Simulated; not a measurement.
# H on the F site in CsHgF₃: how the atoms around it move

H on the F site in CsHgF₃, a crystal with space group Pm3̄m: neutral, in a supercell of 40 atoms. The atoms were relaxed with PBEsol.

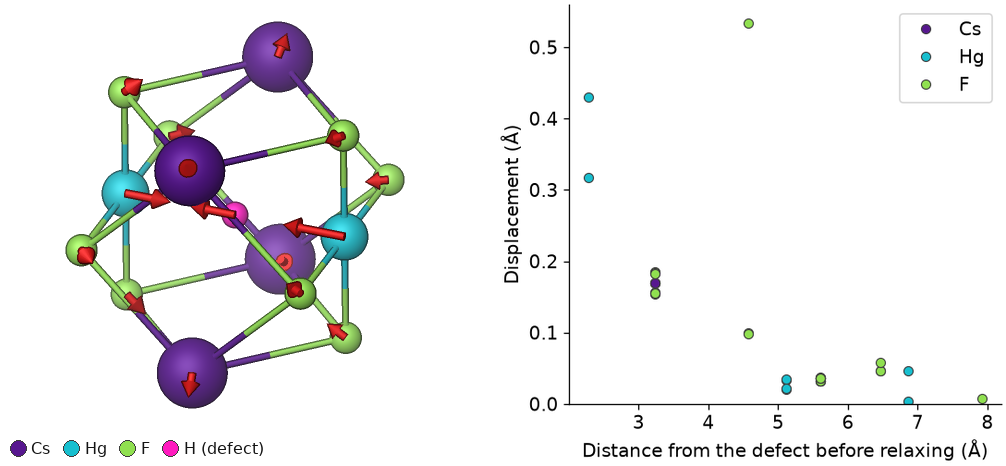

Left: the surroundings of the defect before relaxing, with arrows 3 times as long as the displacements. Right: how far each other atom moves.

The nearest neighbours of the H atom are two Hg. Their distance from it shrinks from 2.29 to 1.91 Å on average. They don't all do so alike: afterwards they lie between 1.65 and 2.17 Å away. H itself leaves the site's centre by 0.32 Å. The largest displacement of another atom is 0.53 Å; beyond 4.6 Å, half the shortest distance between a defect and its periodic image, no atom moves by more than 0.06 Å.

Run time: 33 s on 4 threads of Arm Neoverse V2, shared host (relaxation of atoms, PBEsol, Cs8Hg8HF23, 40 atoms, k-mesh 1×1×1, cutoff 420 eV).
